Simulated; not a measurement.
Single-point calculation, with input and output: CH5BF3N

CH5BF3N, computed with RKS PBE0-D4/def2-TZVPP.

The geometry is the reactant side of a reaction. The reaction was set up to form B1–N6 and F2–H5 and to break B1–F2 and H5–N6 (atoms counted from 1 in the order of the input); sticks are drawn by distance alone. The geometry comes from this level: PBE0-D4/def2-TZVP.

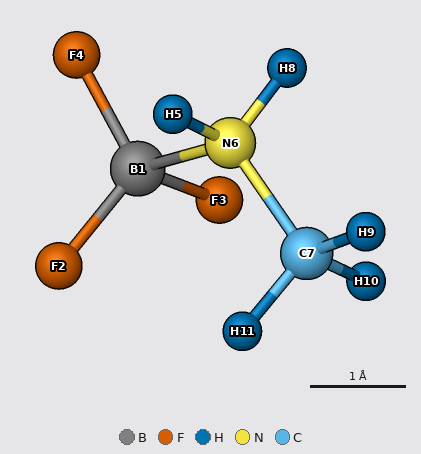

The input geometry (ball-and-stick view, seen at a tilt; atoms are numbered from 1 in the order of the input). Bond lengths as drawn: B–F 1.37 Å, B–N 1.66 Å, C–H 1.09 Å, C–N 1.47 Å and H–N 1.02 Å.

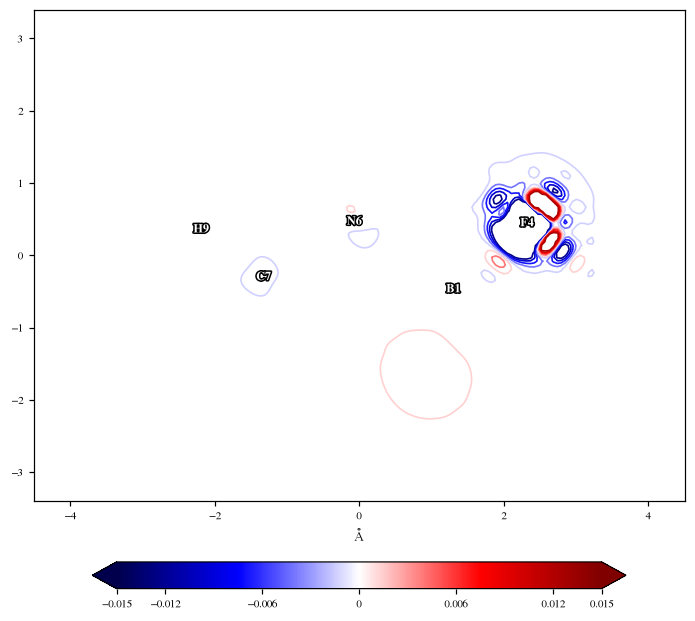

One frontier orbital on the plane of atoms N6, C7 and H9 (values in Å⁻³ᐟ²; the overall sign is arbitrary). The HOMO−1, at −10.13 eV.

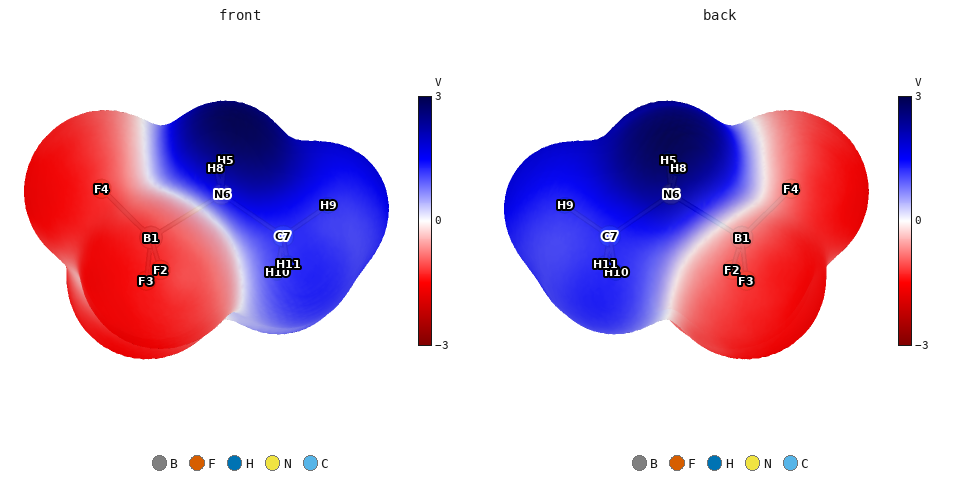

The molecular electrostatic potential painted on the density surface at 0.002 e/bohr³, seen face on and from behind; red is negative and blue positive.

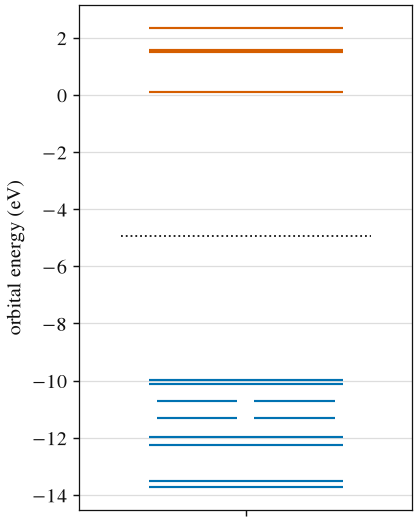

Orbital energies near the frontier; the dotted line parts filled from empty levels, and levels within 0.02 eV of each other stand side by side. Highest filled −10.00 eV, lowest empty 0.09 eV, 10.09 eV apart.

The input that produced these results follows, with the program's output.

Input:
```yaml
crystal:
  periodic: [false, false, false]
  atoms:
    - {symbol: B, position_ang: [-1.236449, 0.201399, 0.524976]}
    - {symbol: F, position_ang: [-1.671404, -1.066492, 0.236156]}
    - {symbol: F, position_ang: [-1.591006, 1.136703, -0.412966]}
    - {symbol: F, position_ang: [-1.481282, 0.591117, 1.817454]}
    - {symbol: H, position_ang: [0.717673, -0.529572, 1.166722]}
    - {symbol: N, position_ang: [0.417563, 0.116930, 0.441987]}
    - {symbol: C, position_ang: [0.935013, -0.294492, -0.872658]}
    - {symbol: H, position_ang: [0.773646, 1.033541, 0.699502]}
    - {symbol: H, position_ang: [2.024515, -0.333779, -0.875551]}
    - {symbol: H, position_ang: [0.585809, 0.419126, -1.616022]}
    - {symbol: H, position_ang: [0.526023, -1.274481, -1.109498]}
basis:
  gaussian: {orbitals: def2-TZVPP}
hamiltonian: {xc: pbe0, dispersion: d4}
output: {orbitals: {seedname: orbitals}}
```

Launch command:
```bash
dft run in.yaml --threads 8 --pin off --events-out ev --progress --plain --max-ram 19148MiB
```

The program's output:
```
Functional definition: PBE0
  name "PBE0"
  cite "Adamo & Barone, J. Chem. Phys. 110, 6158 (1999) doi:10.1063/1.478522"
  cite "Perdew, Burke & Ernzerhof, Phys. Rev. Lett. 77, 3865 (1996) doi:10.1103/PhysRevLett.77.3865"
  parent pbe
  parameter a = 0.25
  parameter kappa = 0.804
  parameter beta = 0.06672455060314922
  exchange = (1 - a)*pbe_x(kappa = kappa, mu = beta*pi^2/3) + a*exact_x
  correlation = pbe_c(beta = beta)
1267 factors; their error is unknown
mean field evaluation 1: about -11427.5781 eV, gradient 6.5e1 eV
mean field evaluation 2: about -11424.9711 eV, gradient 7.8e1 eV
mean field evaluation 4: about -11434.5317 eV, gradient 1.8e0 eV
mean field evaluation 8: about -11434.5370 eV, gradient 3.3e-2 eV
mean field evaluation 16: about -11434.5665 eV, gradient 3.7e-5 eV
mean field -11434.56645933 eV, -420.2125667530 hartree, gradient 3.7e-5 eV, S^2 0.000000; 0 other end points of the search recorded, 0 dependent functions left out
reference -11434.56649094 eV, -420.2125679146 hartree; 25, 25 occupied and 231, 231 virtual orbitals, 1267 factors
Total energy: -11434.71626980 eV, -420.2180721862 hartree
```

Key numbers:

- outcome: converged
- total energy: −11434.7163 eV
- mean-field energy: −11434.5665 eV
- dispersion energy: −0.1498 eV
- SCF solution under orbital rotations: stable
- HOMO: −10.00 eV
- LUMO: 0.09 eV
- hardware: 8 threads of Arm Neoverse V2, 23 GiB of memory available, shared host
- wall time: 1.5 s (CPU time 10 s)
- peak memory: 0.6 GiB
